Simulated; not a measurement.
CH$_{4}$OSeSi: molecular dynamics (part 1 of 2)

CH$_{4}$OSeSi, SMILES OC1[SiH2][Se]1, computed with UKS PBE-d3bj/6-31G*.

The geometry comes from this level: PBE0-D4/def2-TZVP. Figures and captions count atoms from 1; the log counts them from 0 in places.

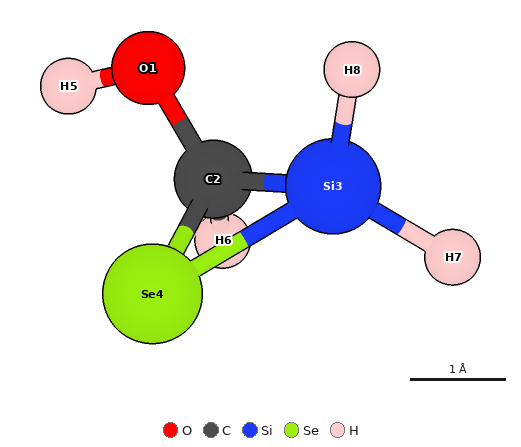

*The input geometry (ball-and-stick view, seen at a tilt; atoms are numbered from 1 in the order of the input).*

Bond lengths as drawn: C–H 1.09 Å, C–O 1.37 Å, C–Se 2.08 Å, C–Si 1.85 Å, H–O 0.96 Å, H–Si 1.48 Å and Se–Si 2.22 Å.

Input file
```yaml
crystal:
  periodic: [false, false, false]
  atoms:
    - {symbol: O, position_ang: [-0.156179, 1.037066, -1.299687]}
    - {symbol: C, position_ang: [-0.531590, 0.223358, -0.261126]}
    - {symbol: Si, position_ang: [0.735042, -0.868936, 0.527585]}
    - {symbol: Se, position_ang: [-0.068321, 0.866395, 1.660804]}
    - {symbol: H, position_ang: [-0.758736, 1.785738, -1.355222]}
    - {symbol: H, position_ang: [-1.580796, -0.066105, -0.250009]}
    - {symbol: H, position_ang: [0.344524, -2.237487, 0.937732]}
    - {symbol: H, position_ang: [2.108256, -0.797129, -0.015874]}
basis:
  gaussian: {orbitals: "6-31G*"}
magnetization: {spin_polarized: true, initial_magnetization: 0}
hamiltonian: {xc: {name: PBE}, dispersion: d3bj}
md: {timestep: 1 fs, n_steps: 30, ensemble: nvt_langevin, temperature: 300, initial_velocities: maxwell_boltzmann, friction: 0.01, seed: 434}
```

Command:
```bash
dft run in.yaml --threads 4 --pin off --events-out ev --progress --plain --max-ram 10444MiB
```

Output
```
Functional definition: PBE
  name "PBE"
  cite "Perdew, Burke & Ernzerhof, Phys. Rev. Lett. 77, 3865 (1996) doi:10.1103/PhysRevLett.77.3865"
  parent pbe
  parameter kappa = 0.804
  parameter beta = 0.06672455060314922
  exchange = pbe_x(kappa = kappa, mu = beta*pi^2/3)
  correlation = pbe_c(beta = beta)
1052 factors; their error is unknown
mean field evaluation 1: about -76344.5672 eV, gradient 3.6e1 eV
mean field evaluation 2: about -76324.6210 eV, gradient 7.3e1 eV
mean field evaluation 4: about -76349.9122 eV, gradient 6.1e0 eV
mean field evaluation 8: about -76350.0957 eV, gradient 1.3e-1 eV
mean field evaluation 16: about -76350.0066 eV, gradient 9.5e-5 eV
mean field -76350.00660252 eV, -2805.8109907494 hartree, gradient 1.2e-5 eV, S^2 0.000000; 0 other end points of the search recorded, 0 dependent functions left out
the calculation of the forces begins
reference -76350.00663511 eV, -2805.8109919470 hartree; 33, 33 occupied and 59, 59 virtual orbitals, 1052 factors
md step     0: t =     0.00 fs  T =   262.5 K  F+E_penalty+E_count = -76350.19532553 eV  E_kin = 0.271446 eV  (30 SCF iters)
these checks for a lower state are left out or cut short: starts, cluster_reference, orbital_swaps, neighbouring_geometries, increment
1052 factors; their error is unknown
mean field -76350.00581471 eV, -2805.8109617980 hartree, gradient 1.2e-5 eV, S^2 0.000000; 0 other end points of the search recorded, 0 dependent functions left out
the calculation of the forces begins
reference -76350.00584716 eV, -2805.8109629903 hartree; 33, 33 occupied and 59, 59 virtual orbitals, 1052 factors
md step     1: t =     1.00 fs  T =   262.5 K  F+E_penalty+E_count = -76350.19419499 eV  E_kin = 0.271483 eV  (32 SCF iters, 3 dispersion substeps)
[... from here on the SCF iterations and repeated set-up lines of each step are left out, up to the last step ...]
md step     2: t =     2.00 fs  T =   221.2 K  F+E_penalty+E_count = -76350.15205879 eV  E_kin = 0.228767 eV  (31 SCF iters, 3 dispersion substeps)
md step     3: t =     3.00 fs  T =   141.2 K  F+E_penalty+E_count = -76350.10527366 eV  E_kin = 0.145992 eV  (32 SCF iters, 3 dispersion substeps)
md step     4: t =     4.00 fs  T =   122.0 K  F+E_penalty+E_count = -76350.08433676 eV  E_kin = 0.126138 eV  (32 SCF iters, 3 dispersion substeps)
md step     5: t =     5.00 fs  T =   123.7 K  F+E_penalty+E_count = -76350.09008822 eV  E_kin = 0.127915 eV  (32 SCF iters, 3 dispersion substeps)
md step     6: t =     6.00 fs  T =   146.5 K  F+E_penalty+E_count = -76350.09977943 eV  E_kin = 0.151493 eV  (32 SCF iters, 3 dispersion substeps)
md step     7: t =     7.00 fs  T =   145.5 K  F+E_penalty+E_count = -76350.10107874 eV  E_kin = 0.150466 eV  (32 SCF iters, 3 dispersion substeps)
md step     8: t =     8.00 fs  T =   154.4 K  F+E_penalty+E_count = -76350.11043259 eV  E_kin = 0.159627 eV  (33 SCF iters, 3 dispersion substeps)
md step     9: t =     9.00 fs  T =   155.4 K  F+E_penalty+E_count = -76350.12281377 eV  E_kin = 0.160742 eV  (33 SCF iters, 3 dispersion substeps)
md step    10: t =    10.00 fs  T =   121.1 K  F+E_penalty+E_count = -76350.10631500 eV  E_kin = 0.125260 eV  (33 SCF iters, 3 dispersion substeps)
md step    11: t =    11.00 fs  T =    98.8 K  F+E_penalty+E_count = -76350.07719384 eV  E_kin = 0.102203 eV  (33 SCF iters, 3 dispersion substeps)
md step    12: t =    12.00 fs  T =    93.5 K  F+E_penalty+E_count = -76350.07142442 eV  E_kin = 0.096721 eV  (32 SCF iters, 3 dispersion substeps)
md step    13: t =    13.00 fs  T =   123.7 K  F+E_penalty+E_count = -76350.10411218 eV  E_kin = 0.127880 eV  (32 SCF iters, 3 dispersion substeps)
md step    14: t =    14.00 fs  T =   166.9 K  F+E_penalty+E_count = -76350.15032681 eV  E_kin = 0.172630 eV  (32 SCF iters, 3 dispersion substeps)
md step    15: t =    15.00 fs  T =   166.0 K  F+E_penalty+E_count = -76350.17174613 eV  E_kin = 0.171611 eV  (32 SCF iters, 3 dispersion substeps)
md step    16: t =    16.00 fs  T =   163.1 K  F+E_penalty+E_count = -76350.16298481 eV  E_kin = 0.168612 eV  (32 SCF iters, 3 dispersion substeps)
md step    17: t =    17.00 fs  T =   133.7 K  F+E_penalty+E_count = -76350.14815043 eV  E_kin = 0.138249 eV  (33 SCF iters, 3 dispersion substeps)
md step    18: t =    18.00 fs  T =   129.8 K  F+E_penalty+E_count = -76350.14872473 eV  E_kin = 0.134249 eV  (33 SCF iters, 3 dispersion substeps)
md step    19: t =    19.00 fs  T =   145.6 K  F+E_penalty+E_count = -76350.14716474 eV  E_kin = 0.150527 eV  (32 SCF iters, 3 dispersion substeps)
md step    20: t =    20.00 fs  T =   147.3 K  F+E_penalty+E_count = -76350.13054973 eV  E_kin = 0.152312 eV  (32 SCF iters, 3 dispersion substeps)
md step    21: t =    21.00 fs  T =   151.5 K  F+E_penalty+E_count = -76350.12227698 eV  E_kin = 0.156650 eV  (33 SCF iters, 3 dispersion substeps)
md step    22: t =    22.00 fs  T =   166.8 K  F+E_penalty+E_count = -76350.13343787 eV  E_kin = 0.172491 eV  (32 SCF iters, 3 dispersion substeps)
md step    23: t =    23.00 fs  T =   173.1 K  F+E_penalty+E_count = -76350.14752854 eV  E_kin = 0.179019 eV  (33 SCF iters, 3 dispersion substeps)
md step    24: t =    24.00 fs  T =   153.7 K  F+E_penalty+E_count = -76350.12906080 eV  E_kin = 0.158917 eV  (33 SCF iters, 3 dispersion substeps)
md step    25: t =    25.00 fs  T =   109.7 K  F+E_penalty+E_count = -76350.07503374 eV  E_kin = 0.113426 eV  (32 SCF iters, 3 dispersion substeps)
md step    26: t =    26.00 fs  T =    78.0 K  F+E_penalty+E_count = -76350.03360503 eV  E_kin = 0.080632 eV  (33 SCF iters, 3 dispersion substeps)
md step    27: t =    27.00 fs  T =    79.3 K  F+E_penalty+E_count = -76350.04113689 eV  E_kin = 0.081977 eV  (34 SCF iters, 3 dispersion substeps)
md step    28: t =    28.00 fs  T =   106.4 K  F+E_penalty+E_count = -76350.07458790 eV  E_kin = 0.109975 eV  (32 SCF iters, 3 dispersion substeps)
md step    29: t =    29.00 fs  T =   127.7 K  F+E_penalty+E_count = -76350.08382043 eV  E_kin = 0.132064 eV  (32 SCF iters, 3 dispersion substeps)
these checks for a lower state are left out or cut short: starts, cluster_reference, orbital_swaps, neighbouring_geometries, increment
1052 factors; their error is unknown
mean field -76349.88074745 eV, -2805.8063656610 hartree, gradient 1.2e-5 eV, S^2 0.000000; 0 other end points of the search recorded, 0 dependent functions left out
the calculation of the forces begins
reference -76349.88078005 eV, -2805.8063668589 hartree; 33, 33 occupied and 59, 59 virtual orbitals, 1052 factors
1052 factors; their error is unknown
mean field evaluation 256: about -76349.9503 eV, gradient 1.9e0 eV
mean field -76349.88074745 eV, -2805.8063656610 hartree, gradient 1.2e-5 eV, S^2 0.000000; 1 other end points of the search recorded, 0 dependent functions left out
the calculation of the forces begins
reference -76349.88078005 eV, -2805.8063668589 hartree; 33, 33 occupied and 59, 59 virtual orbitals, 1052 factors
md step    30: t =    30.00 fs  T =   120.7 K  F+E_penalty+E_count = -76350.06847311 eV  E_kin = 0.124840 eV  (32 SCF iters, 3 dispersion substeps)
```

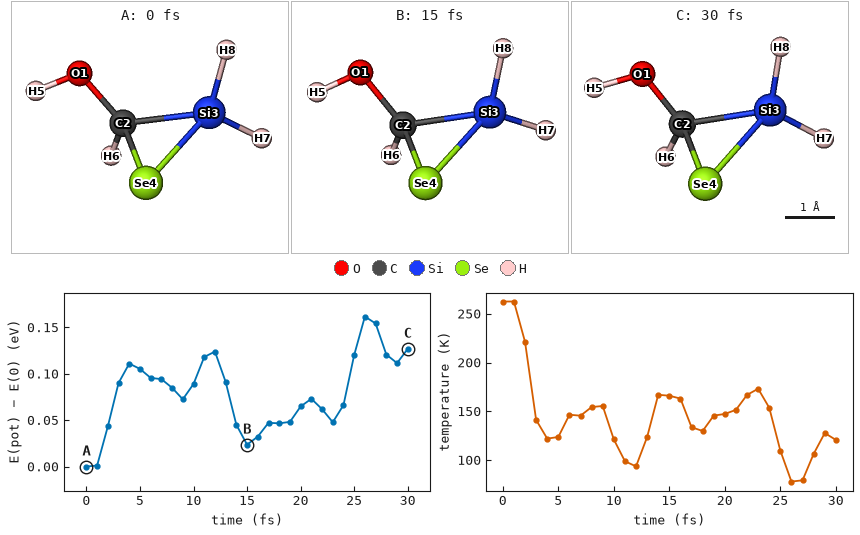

*Frames of the molecular dynamics (ball-and-stick, seen at an oblique angle) above the curves, on which the letters mark them.*

The trajectory kept here has 31 frames over 30 fs. The temperature starts at 262 K, ranges from 78 to 263 K and averages 135 K over the second half. The potential energy ends 0.127 eV above its first value. After an unweighted best fit of the last frame on the first, the root-mean-square displacement is 0.08 Å.

```
Total energy: -76350.06850571 eV, -2805.8132656497 hartree
Atom 0 at    -0.162112     1.058082    -1.223665 Å, force    -0.282588     2.272832    -1.835175 eV/Å
Atom 1 at    -0.572173     0.216354    -0.266023 Å, force    -0.681550    -0.594198     0.934692 eV/Å
Atom 2 at     0.804042    -0.886394     0.424311 Å, force    -1.066881     0.990802     0.626329 eV/Å
Atom 3 at    -0.057312     0.835693     1.702132 Å, force     0.209847    -0.558800    -0.061121 eV/Å
Atom 4 at    -0.769982     1.879632    -1.324293 Å, force     0.892990    -1.489151     0.410220 eV/Å
Atom 5 at    -1.659108    -0.017751    -0.276900 Å, force     0.394837    -0.205122     0.192962 eV/Å
Atom 6 at     0.476560    -2.261105     0.872257 Å, force     0.096413    -0.272023    -0.045371 eV/Å
Atom 7 at     2.113145    -0.630701    -0.187381 Å, force     0.436932    -0.144339    -0.222537 eV/Å
Dipole moment:    -0.198385    -0.119691    -0.406742 e Å
```

Trajectory as extended XYZ (Å, eV, eV/Å), 25 of the 31 frames kept, from step=0 to step=30
```
8
Properties=species:S:1:pos:R:3:forces:R:3 step=0 time_fs=0.0 energy=-76350.19533 temperature=262.5
O    -0.1562    1.0371   -1.2997    0.7918  -0.4571  -0.4366
C    -0.5316    0.2234   -0.2611   -0.2478   0.0863  -0.2131
Si    0.7350   -0.8689    0.5276    0.2968  -0.2789   0.0144
Se   -0.0683    0.8664    1.6608   -0.0585   0.4283   0.6826
H    -0.7587    1.7857   -1.3552   -0.5727   0.6360   0.0094
H    -1.5808   -0.0661   -0.2500   -0.4047  -0.1277  -0.0016
H     0.3445   -2.2375    0.9377   -0.0651  -0.2801   0.0667
H     2.1083   -0.7971   -0.0159    0.2603  -0.0069  -0.1218
8
Properties=species:S:1:pos:R:3:forces:R:3 step=1 time_fs=1.0 energy=-76350.19420 temperature=262.5
O    -0.1563    1.0421   -1.2991    0.1314   0.2170  -0.2902
C    -0.5297    0.2200   -0.2537   -0.3856   0.4082  -0.6093
Si    0.7341   -0.8652    0.5254    0.4046  -0.9960   0.1511
Se   -0.0680    0.8647    1.6606   -0.0893   0.4339   0.7369
H    -0.7780    1.8047   -1.3434    0.0949  -0.1841   0.0601
H    -1.5811   -0.0611   -0.2663   -0.3919  -0.1860   0.1010
H     0.3513   -2.2796    0.9222    0.0767   0.3150  -0.0732
H     2.1111   -0.7855   -0.0238    0.1592  -0.0081  -0.0764
8
Properties=species:S:1:pos:R:3:forces:R:3 step=2 time_fs=2.0 energy=-76350.15206 temperature=221.2
O    -0.1563    1.0479   -1.2985   -0.3701   0.6618  -0.1148
C    -0.5289    0.2172   -0.2466   -0.6084   0.6634  -0.9712
Si    0.7338   -0.8624    0.5231    0.5478  -1.5439   0.2215
Se   -0.0674    0.8633    1.6604   -0.1195   0.4295   0.7780
H    -0.7958    1.8206   -1.3326    0.5908  -0.7697   0.0759
H    -1.5853   -0.0579   -0.2822   -0.2546  -0.2025   0.1973
H     0.3617   -2.3184    0.9055    0.1650   0.7718  -0.1581
H     2.1152   -0.7739   -0.0318    0.0490  -0.0104  -0.0284
8
Properties=species:S:1:pos:R:3:forces:R:3 step=4 time_fs=4.0 energy=-76350.08434 temperature=122.0
O    -0.1570    1.0593   -1.2987   -0.5618   0.4640   0.2834
C    -0.5313    0.2124   -0.2355   -0.9752   0.9798  -1.4961
Si    0.7344   -0.8602    0.5184    0.7793  -2.0512   0.2209
Se   -0.0661    0.8605    1.6606   -0.1663   0.3980   0.8064
H    -0.8077    1.8269   -1.3133    0.6880  -0.8306   0.0319
H    -1.5992   -0.0590   -0.3010    0.1191  -0.1499   0.3121
H     0.3912   -2.3674    0.8720    0.1992   1.2048  -0.1893
H     2.1190   -0.7511   -0.0472   -0.0824  -0.0148   0.0307
8
Properties=species:S:1:pos:R:3:forces:R:3 step=5 time_fs=5.0 energy=-76350.09009 temperature=123.7
O    -0.1575    1.0648   -1.2988   -0.1818  -0.2225   0.4664
C    -0.5343    0.2101   -0.2319   -0.9817   1.0562  -1.6366
Si    0.7360   -0.8606    0.5156    0.7972  -2.0228   0.1860
Se   -0.0655    0.8593    1.6609   -0.1809   0.3641   0.7910
H    -0.8010    1.8143   -1.3050    0.2212  -0.2460  -0.0056
H    -1.6045   -0.0637   -0.3041    0.2228  -0.1111   0.3237
H     0.4080   -2.3726    0.8532    0.1655   1.1921  -0.1496
H     2.1168   -0.7412   -0.0538   -0.0622  -0.0099   0.0248
8
Properties=species:S:1:pos:R:3:forces:R:3 step=6 time_fs=6.0 energy=-76350.09978 temperature=146.5
O    -0.1578    1.0698   -1.2986    0.3930  -1.1155   0.6132
C    -0.5376    0.2083   -0.2293   -0.8772   1.0923  -1.7015
Si    0.7383   -0.8620    0.5122    0.7559  -1.7899   0.1435
Se   -0.0649    0.8584    1.6615   -0.1854   0.3160   0.7589
H    -0.7914    1.7978   -1.2961   -0.4517   0.5753  -0.0411
H    -1.6078   -0.0687   -0.3035    0.2493  -0.0806   0.3102
H     0.4266   -2.3621    0.8337    0.0949   0.9968  -0.0741
H     2.1117   -0.7333   -0.0594    0.0212   0.0056  -0.0092
8
Properties=species:S:1:pos:R:3:forces:R:3 step=8 time_fs=8.0 energy=-76350.11043 temperature=154.4
O    -0.1567    1.0771   -1.2977    0.8412  -1.9827   0.7857
C    -0.5450    0.2073   -0.2271   -0.5404   1.0664  -1.6679
Si    0.7432   -0.8662    0.5045    0.8190  -0.7451  -0.0863
Se   -0.0644    0.8570    1.6635   -0.1737   0.1949   0.6701
H    -0.7867    1.7838   -1.2846   -1.0858   1.3569  -0.0792
H    -1.6119   -0.0783   -0.2950    0.2119  -0.0237   0.2376
H     0.4653   -2.3126    0.7912   -0.1385   0.0977   0.1704
H     2.1097   -0.7214   -0.0727    0.0662   0.0358  -0.0303
```

The run behind this (8 atoms in its input) needed 49 s of wall time on 4 threads of Arm Neoverse V1. The host was shared with other jobs. The program was a development build.
